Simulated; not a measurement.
# Electron bands of Cs₃Pb₂Br₇

A slab with the composition Cs₃Pb₂Br₇, 12.1 Å thick, with a = 5.870 Å in the plane. The bands below were taken from a PBE calculation with spin–orbit coupling by the program (a plane-wave cutoff of 420 eV and 6 × 6 × 1 k-points). Zero is the top of the valence band.

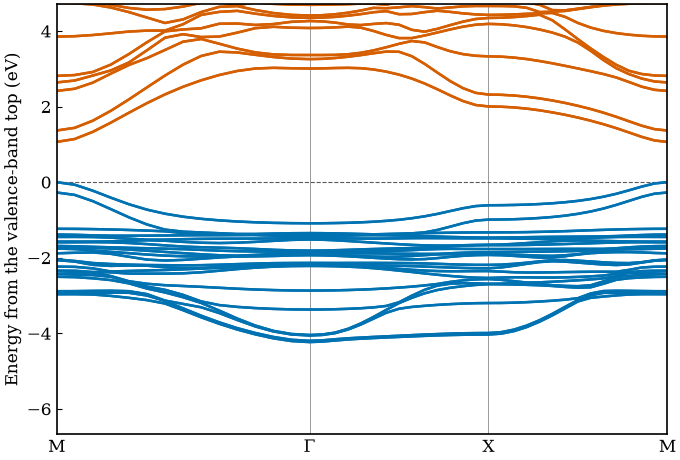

Both band edges lie at M on this path. The smallest gap on the path, 1.06 eV, is a vertical one to within 0.01 eV. The top valence bands (21 of them) reach down to −4.2 eV. PBE as a rule gives too small a gap, so the measured one is probably larger.

Measured cost: 18 min on 4 threads of Arm Neoverse V1, shared host (SCF, fields at the nuclei and bands, PBE, spin-orbit, Cs3Pb2Br7, 12 atoms, k-mesh 6×6×1, cutoff 420 eV).
